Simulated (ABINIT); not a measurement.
# Bands of LiF along high-symmetry lines

Griceite (LiF) in the cubic space group Fm3̄m; a = 4.028 Å. The bands below were computed with PBE in ABINIT (a plane-wave cutoff of 980 eV). Dots are the computed points. Zero is the top of the valence band.

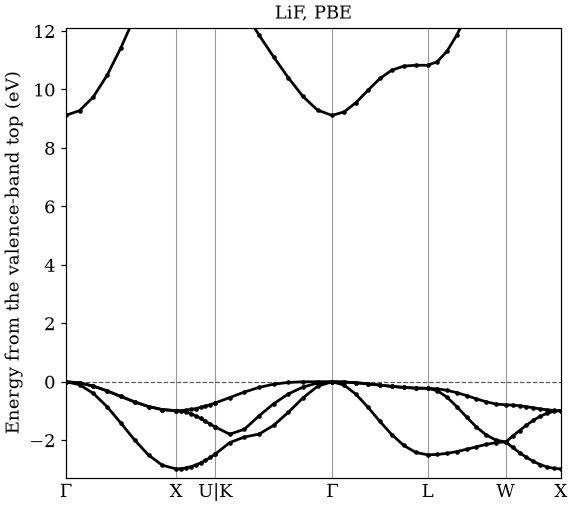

**Where on the path is the highest filled state?** At Γ.

**Where is the bottom of the conduction band?** At Γ.

**Is the gap on this path direct, and how large is it?** Direct, 9.11 eV.

Gaps from PBE tend to fall short of measured ones, often by a third or more.

Wall times in the study that this comes from, which may hold more runs than are used here (ABINIT, PBE, LiF, 2 atoms, cutoff 36 Ha), all on 8 MPI ranks of AMD EPYC 7B13 (Zen 3), shared host:

| run | k-mesh | wall time |
| --- | --- | --- |
| SCF | 8×8×8 | 3.5 s |
| bands | – | 2.8 s |

Each time is that of one step. Some steps read the files of earlier runs, which need not all be listed here.
